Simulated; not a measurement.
**MoS2: single-point calculation**

System: MoS2 (C2/m, 9 atoms in the cell).
Method: DFT PBE+D3(BJ), scalar-relativistic, plane waves, PAW, no spin polarisation.

The structure derives from an entry of the Crystallography Open Database. Figures and captions count atoms from 1; the log counts them from 0 in places.

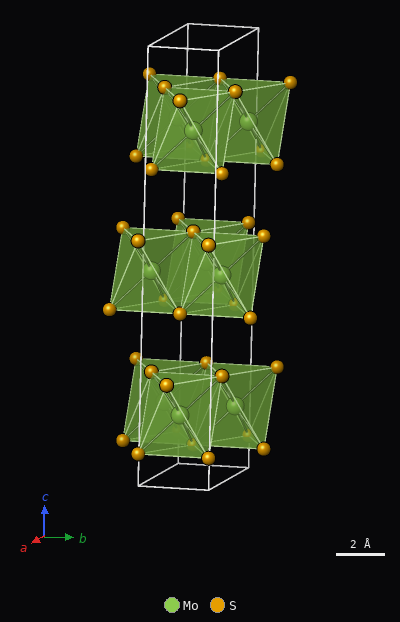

Figure 1. The input geometry (polyhedral view of the cell 2 times as large as that of the calculation, set on its symmetry axes, seen slightly off an axis; polyhedra are completed across the faces of the cell).

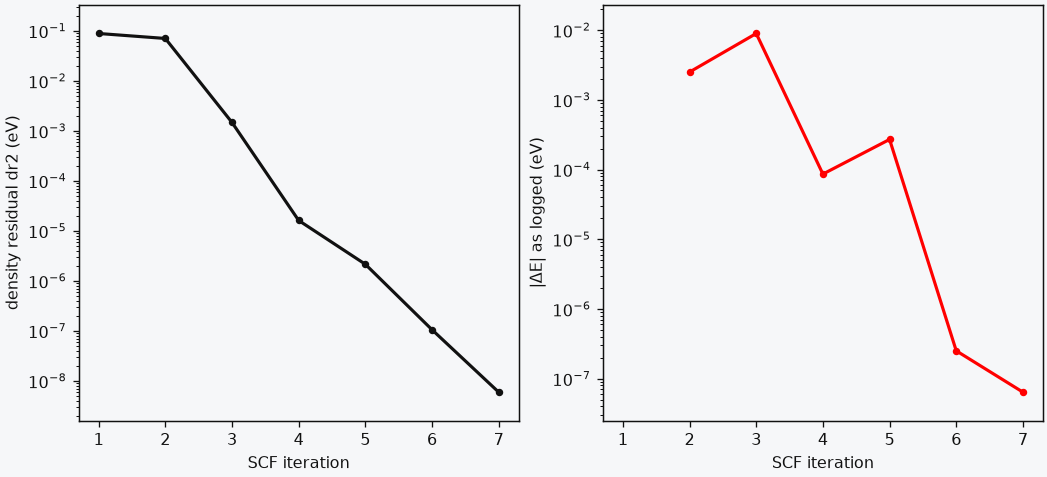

Figure 2. Convergence of the self-consistent field: density residual dr2 and size of the energy change against the SCF iteration. The residual falls at every step.

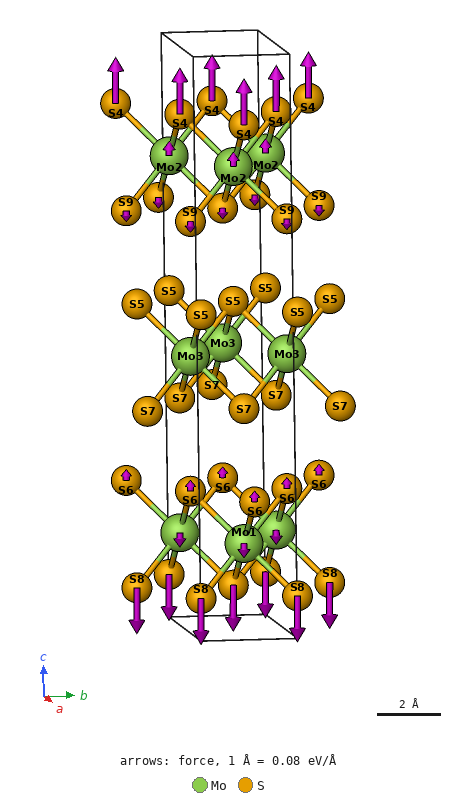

Figure 3. Forces on the atoms as pink arrows (ball-and-stick view of the cell 2 times as large as that of the calculation, set on its symmetry axes, seen slightly off an axis; bonded neighbours outside the cell are drawn too; atoms are numbered from 1 in the order of the input); the smallest are left out. The largest act on S4, S8 (0.12 eV/Å); Mo1, Mo2 (0.04 eV/Å). The geometry is not a stationary point of this energy.

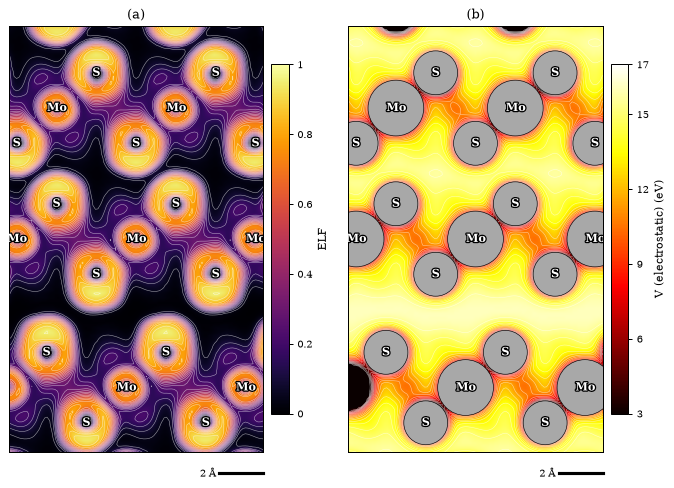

Figure 4. (a) electron localisation function; (b) electrostatic potential (local pseudopotential plus Hartree) felt by an electron on the (010) plane of the conventional cell. Grey discs, where drawn, cover atomic cores. Atoms in the plane: Mo and S. Mo–S (2.42 Å): the ELF is about 0.40 at the midpoint. The strong features right at Mo lie inside the PAW spheres (semicore, d or f shells) and say nothing about bonding. Outside the cores the potential energy rises away from the atoms and is highest about 2.2 Å from the nearest atoms; outside the discs it spans about 12 eV, and its zero is arbitrary. In a PAW calculation such maps are meaningful between the atoms, not at the nuclei.

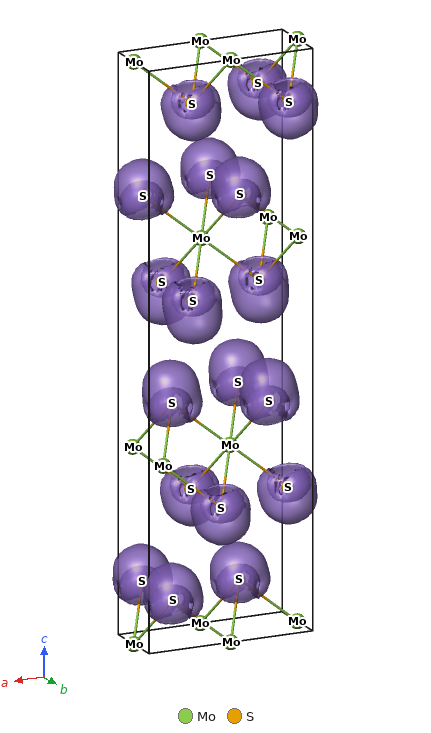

Figure 5. Isosurface of the ELF at 0.8 (purple), seen at an oblique angle. Core shells and regions of very low density are left out. Sticks mark near contacts. The outline is the cell set on symmetry axes. Along the contacts the grid gives the following. Mo–S (2.42 Å): the ELF is about 0.40 at the midpoint.

The input and output of the run follow.

## Input
```yaml
crystal:
  lattice:
    - [-3.1342106946, 0.0, 0.0]
    - [-1.5671053473, -2.7143060823, 0.0]
    - [-1.1753290105, -0.6785765206, 18.6635570258]
  atoms:
    - { symbol: Mo, position: [0.6267820237, 0.6267820237, 0.1595385717] }
    - { symbol: Mo, position: [0.8005927377, -0.1994072623, 0.7976290493] }
    - { symbol: Mo, position: [0.2136873807, 0.2136873807, 0.4785838105] }
    - { symbol: S, position: [0.4457934931, 0.4457934931, 0.8834926944] }
    - { symbol: S, position: [-0.1411118639, 0.8588881361, 0.5644474556] }
    - { symbol: S, position: [0.2719827791, 0.2719827791, 0.2454022168] }
    - { symbol: S, position: [0.5684866253, 0.5684866253, 0.3927201654] }
    - { symbol: S, position: [0.9815812684, -0.0184187316, 0.0736749266] }
    - { symbol: S, position: [0.1553919823, 0.1553919823, 0.7117654042] }
basis:
  ecutwfc: 420
kpoints:
  mp_grid: { grid: [14, 14, 3] }
hamiltonian:
  xc: pbe
  dispersion: d3bj
scf:
  occupations: { method: gaussian, width: 0.15 }
output:
  forces: true
  stress: true
  eigenvalues: true
  write_density: true
  write_potential: true
  elf: true
  volumetric_format: npy
```

Command:
```bash
dft run input.yaml --threads 4 --pin off --max-ram 8192MiB --backend cpu --events-out ev --progress --plain --runs-dir out
```

## Log
```
Engine: dft, x86_64-unknown-linux-gnu
Pseudopotentials: kind: paw
Pseudopotential: Mo, paw, valence charge 14, recommended cutoff 420 eV (normal), Mo.paw
Pseudopotential: S, paw, valence charge 6, recommended cutoff 420 eV (normal), S.paw
Functional definition: PBE
  parameter kappa = 0.804
  parameter beta = 0.06672455060314922
  exchange = pbe_x(kappa = kappa, mu = beta*pi^2/3)
  correlation = pbe_c(beta = beta)
Crystal: 9 atoms, lattice volume = 158.775 Å³
Basis set: ecut = 420 eV, 3075 PW (Γ), exchange–correlation on 48×48×256 points (8 copies of the dense FFT grid, shifted against one another)
Bands: 48, of which v1, the nominal top of the filled ones, is band 39 counted from 1 (38 counted from 0)
Symmetry: 4 space group operations
Space group: C2/m (ITA 12), of the structure as read, at distance tolerance 5.4e-5 Å
k-points: 162 of 588
Non-local potential: Mo, projectors of the file, l = 0: 3, l = 1: 2, l = 2: 2, l = 3: 1
Non-local potential: S, projectors of the file, l = 0: 2, l = 1: 2, l = 2: 2
PAW form: soft (Blöchl's): semilocal exchange-correlation on the pseudo side does not see the compensation charge
PAW one-centre angular grid: Mo, 590 points (default); XC on 64 Gauss nodes
PAW one-centre angular grid: S, 110 points (default); XC on 64 Gauss nodes
Initial density: superposition of atomic densities (neutral atoms: chi_scale 0, normalization atom), corrected by the library's trained network
Initial wavefunctions: pseudopotential atomic-orbital guess
Functional: x = pbe(κ = 0.804, μ = 0.2195149727645171), c = pbe(β = 0.06672455060314922)
SCF iter   1: F=—  HF=-20289.710722 eV  |F-HF|=—  |Δ(HF+E_count)|=         —  Δρ=5.02e-3  dr2=8.84e-2  ethr=1.77e-3  ⟨swp⟩=6.2  Hψ=30126  notcnv=0
preconditioner: auto → LDOS  [metal: Δε(μ)=0.006 eV  Ē_g=7.474 eV  σ=0.150 eV  W_gap=0.02  n_scr=38 (ndim 8)  ℏωp=21.7 eV  f_vac=0.031  D(μ)=2.63/eV (n_scr^D=10)  β→1.0]
SCF iter   2: F=—  HF=-20289.713220 eV  |F-HF|=—  |Δ(HF+E_count)|=   2.50e-3  Δρ=3.38e-3  dr2=7.03e-2  ethr=1.13e-4  ⟨swp⟩=2.0  Hψ=12800  notcnv=0  defer=2
SCF iter   3: F=—  HF=-20289.704285 eV  |F-HF|=—  |Δ(HF+E_count)|=   8.93e-3  Δρ=5.93e-4  dr2=1.47e-3  ethr=9.02e-5  ⟨swp⟩=2.0  Hψ=10471  notcnv=0  defer=2
SCF iter   4: F=—  HF=-20289.704199 eV  |F-HF|=—  |Δ(HF+E_count)|=   8.60e-5  Δρ=1.25e-4  dr2=1.61e-5  ethr=1.89e-6  ⟨swp⟩=2.0  Hψ=11093  notcnv=0  defer=2
SCF iter   5: F=—  HF=-20289.703930 eV  |F-HF|=—  |Δ(HF+E_count)|=   2.70e-4  Δρ=3.68e-5  dr2=2.14e-6  ethr=2.07e-8  ⟨swp⟩=2.0  Hψ=13151  notcnv=0  defer=2
SCF iter   6: F=—  HF=-20289.703930 eV  |F-HF|=—  |Δ(HF+E_count)|=   2.51e-7  Δρ=8.76e-6  dr2=1.05e-7  ethr=2.75e-9  ⟨swp⟩=2.0  Hψ=12429  notcnv=0  defer=2
SCF iter   7: F=-20289.703930 eV  HF=-20289.703930 eV  |F-HF|=3.62e-9  |Δ(HF+E_count)|=   6.41e-8  Δρ=2.05e-6  dr2=5.92e-9  ethr=1.28e-10  ⟨swp⟩=13.6  Hψ=55173  notcnv=0
SCF 1 converged in 7 iterations: F = -20289.703930 eV  dr2 = 5.92e-9
  greatest PAW one-centre occupation: 0.998 electrons in one spin orbital (limit 2), on the Mo atom at site 2 (counted from 0), in its partial waves of l = 0
SCF converged after 7 iterations
Free energy (F): -20289.703930 eV
Harris-Foulkes:  -20289.703930 eV  (|F-HF|=3.62e-9)
Internal energy: -20289.675344 eV  (E = F + TS)
E sigma→0 (E₀):  -20289.689637 eV
Entropy (-TS):   -0.028586 eV (-3.176 meV/atom)
Fermi energy:    11.270095 eV
--- Per-component energies (eV) ---
  E_band       = -451.657419
  E_kinetic    = 1969.247602
  E_local      = -6163.840653  (includes V_loc(G=0)·N_el)
  E_nonlocal   = 598.781621
  E_hartree    = 2409.767766
  E_xc         = -1135.377499
  E_vxc        = -1214.941766  (∫ρ·V_xc dr)
  E_paw        = -13204.878504  (= ΣΔE_a)
  E_vpaw       = -460.437026  (= ΣTr[D̂ρ^β])
  E_aug_tail   = 0.000131  (compensation charges beyond the density's cutoff)
  E_ewald      = -4759.487346
  E_disp       = -3.888461  (pairwise vdW)
  E_smearing   = -0.028586  (= −TS)
  E_closure    = 0.000000  (closes the sum)
  Σ components = -20289.703930   (vs F -20289.703930, Δ=0.00e0)
--- Forces (eV/Å), atoms counted from 1 ---
  atom   1  Mo     0.00066744     0.00038534    -0.03853821
  atom   2  Mo    -0.00066744    -0.00038534     0.03853821
  atom   3  Mo     0.00000000     0.00000000     0.00000000
  atom   4  S      0.00089398     0.00051614     0.12130263
  atom   5  S      0.00008456     0.00004882     0.00665693
  atom   6  S     -0.00010984    -0.00006341     0.02968741
  atom   7  S     -0.00008456    -0.00004882    -0.00665693
  atom   8  S     -0.00089398    -0.00051614    -0.12130263
  atom   9  S      0.00010984     0.00006341    -0.02968741
  max |Σ_I F_I| component: 1.04e-17 eV/Å
--- Stress (GPa, compression-positive) ---
        0.046214      -0.012909      -0.000020
       -0.012909       0.061120      -0.000011
       -0.000020      -0.000011      -0.432436
  P = ⅓ Tr σ = -0.1084 GPa (-1.084 kbar)
--- Band table (eV; the first three rows and the last of 162) ---
  k-point 0: bands = ["-50.4536", "-50.4536", "-50.4088", "-24.5445", "-24.5445", "-24.5056", "-24.3891", "-24.3891", "-24.3891", "-24.3891", "-24.3424", "-24.3424", "-3.9189", "-3.7404", "-3.5759", "-2.7981", "-2.5958", "-2.3069", "4.1792", "4.7808", "5.1430", "7.4807", "7.5542", "7.5558", "7.5595", "7.5614", "7.5974", "7.5976", "7.9058", "9.4579", "9.7447", "10.4440", "10.4440", "10.4443", "10.4444", "10.4848", "10.4849", "10.7526", "11.0232", "11.1598", "11.1668", "11.2149", "11.2287", "11.3056", "11.3124", "14.4581", "14.4717", "14.5434"]
  k-point 1: bands = ["-50.4536", "-50.4536", "-50.4088", "-24.5445", "-24.5445", "-24.5056", "-24.3891", "-24.3891", "-24.3891", "-24.3891", "-24.3424", "-24.3424", "-3.9092", "-3.7709", "-3.5465", "-2.8421", "-2.5388", "-2.3286", "4.2327", "4.6151", "5.2924", "7.2406", "7.5556", "7.5558", "7.5595", "7.5598", "7.5975", "7.5976", "8.2862", "9.0385", "10.0788", "10.4434", "10.4437", "10.4446", "10.4450", "10.4848", "10.4849", "10.6221", "11.0616", "11.1560", "11.1607", "11.2274", "11.2343", "11.3037", "11.3061", "14.4735", "14.4750", "14.5309"]
  k-point 2: bands = ["-50.4514", "-50.4514", "-50.4065", "-24.5403", "-24.5402", "-24.5013", "-24.4108", "-24.4108", "-24.3940", "-24.3940", "-24.3641", "-24.3473", "-3.8349", "-3.6582", "-3.4927", "-2.7606", "-2.5625", "-2.2826", "4.2866", "4.8739", "5.2404", "6.9287", "7.1180", "7.3233", "7.6021", "7.6085", "7.6469", "8.0828", "8.2908", "9.5369", "9.7295", "9.9276", "9.9565", "10.0788", "10.1210", "10.1380", "10.1869", "10.6212", "10.7482", "11.3741", "11.4541", "11.4895", "11.5153", "11.5910", "11.6169", "14.2101", "14.2858", "14.3637"]
  k-point 161: bands = ["-50.4081", "-50.4081", "-50.3632", "-24.8146", "-24.8146", "-24.7681", "-24.4879", "-24.4879", "-24.4574", "-24.4574", "-24.4413", "-24.4184", "-2.1291", "-2.0661", "-2.0044", "-1.3440", "-1.2822", "-1.1944", "4.0830", "4.1759", "4.2857", "5.6643", "5.6788", "5.8245", "6.1461", "6.4531", "6.6734", "7.2633", "7.3067", "7.3683", "8.2624", "8.4545", "8.5767", "8.8700", "9.1314", "9.2250", "9.6496", "9.7767", "9.9432", "12.6007", "12.6008", "12.6463", "13.1073", "13.1961", "13.3738", "14.4396", "14.7187", "14.9497"]
```

## Results in brief

| quantity | value |
| --- | --- |
| outcome | converged |
| space group (tolerance 0.01 Å) | C2/m (12) |
| electrons treated | 78 |
| free energy | −20289.7039 eV |
| Fermi energy | 11.270 eV |
| gap on the k-point mesh | none (metallic) |
| pressure | −0.11 GPa |
| largest force (length of the vector) | 0.121 eV/Å |
| hardware | 4 threads of Intel Xeon @ 2.70GHz, 189 GiB of memory available, shared host |
| wall time | 24 s (CPU time 91 s) |
| peak memory | 1.1 GiB |
